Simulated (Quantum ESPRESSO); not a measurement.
# Atoms in NbN

NbN (space group Fm3̄m, No. 225), with a = 4.358 Å. The picture shows the structure after relaxing cell and atoms with LDA in Quantum ESPRESSO.

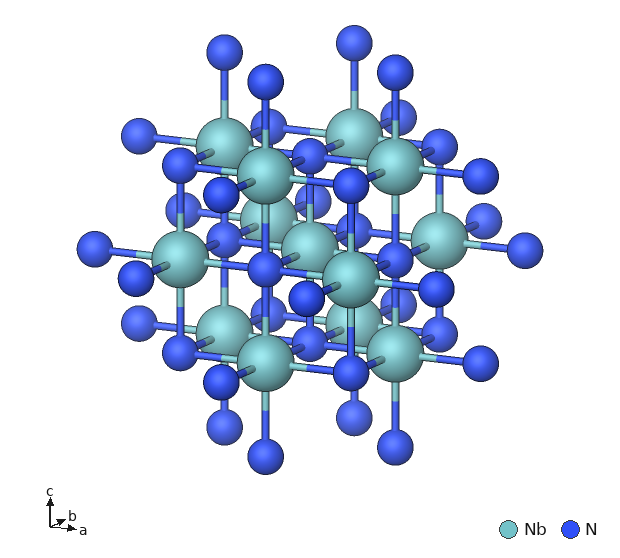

Atoms beyond the cell are drawn where they complete the neighbours of those inside.

Around each Nb lie six N, at the corners of a regular octahedron, 2.18 Å away. The NbN₆ octahedra share edges and corners with one another. Each N is bound to six Nb. The bonds link all atoms into one three-dimensional net.

The conventional cell holds 4 formula units in 82.8 Å³, which makes a density of 8.58 g/cm³.

The run (Quantum ESPRESSO's pw.x, cell relaxation, LDA, NbN, 2 atoms, k-mesh 14×14×14, cutoff 1142.9 eV) took 40 s on 4 MPI ranks of Arm Neoverse V2, shared host.

[This study's Quantum ESPRESSO runs used version 7.5.]
